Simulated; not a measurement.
# Infrared lines of BaZrO₃

BaZrO₃ (space group Pm3̄m, No. 221); a = 4.227 Å. Zone-centre modes computed with PBE by linear response (a plane-wave cutoff of 420 eV and 6 × 6 × 6 k-points), at the computed lattice constants. Each line is drawn with a width of 10 cm⁻¹, chosen for the plot; the lines are those of transverse modes, and the longitudinal ones of polar modes lie higher.

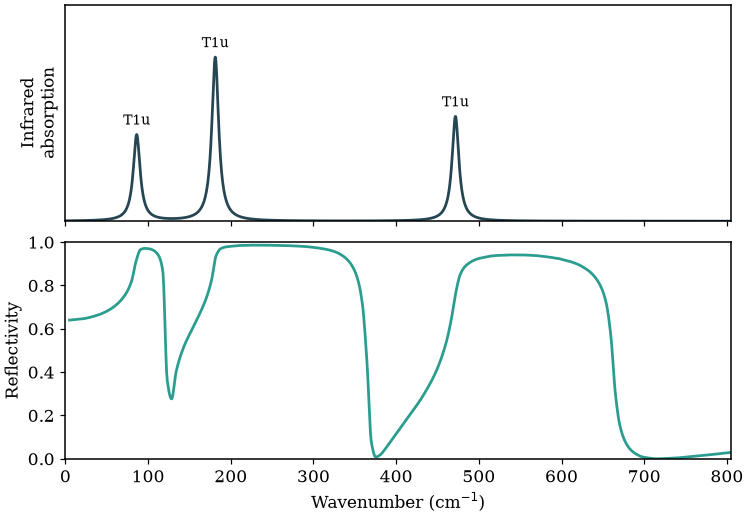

The primitive cell has five atoms, so there are 12 optical modes at the zone centre; they fall on four frequencies. In the infrared spectrum the T1u mode at 181.2 cm⁻¹ is the strongest. The vibrations raise the dielectric constant from 4.87 (electrons alone) to 81.1. More than 80 % of the light is reflected from about 80 to 120 cm⁻¹, from about 175 to 355 cm⁻¹ and from about 475 to 645 cm⁻¹: reststrahlen bands. The reflectivity treats each mode as an oscillator whose damping is assumed to be 2 % of its frequency.

| frequency (cm⁻¹) | modes | symmetry | infrared (strongest = 100) |
| --- | --- | --- | --- |
| 86.2 | 3 | T1u | 53 |
| 181.2 | 3 | T1u | 100 |
| 186.0 | 3 | T2u | 0 |
| 471.7 | 3 | T1u | 64 |

Measured cost: 19 s on 8 threads of Intel Xeon Platinum 8488C (Sapphire Rapids), shared host (DFPT phonons, PBE, BaZrO3, 5 atoms, k-mesh 6×6×6, cutoff 420 eV).
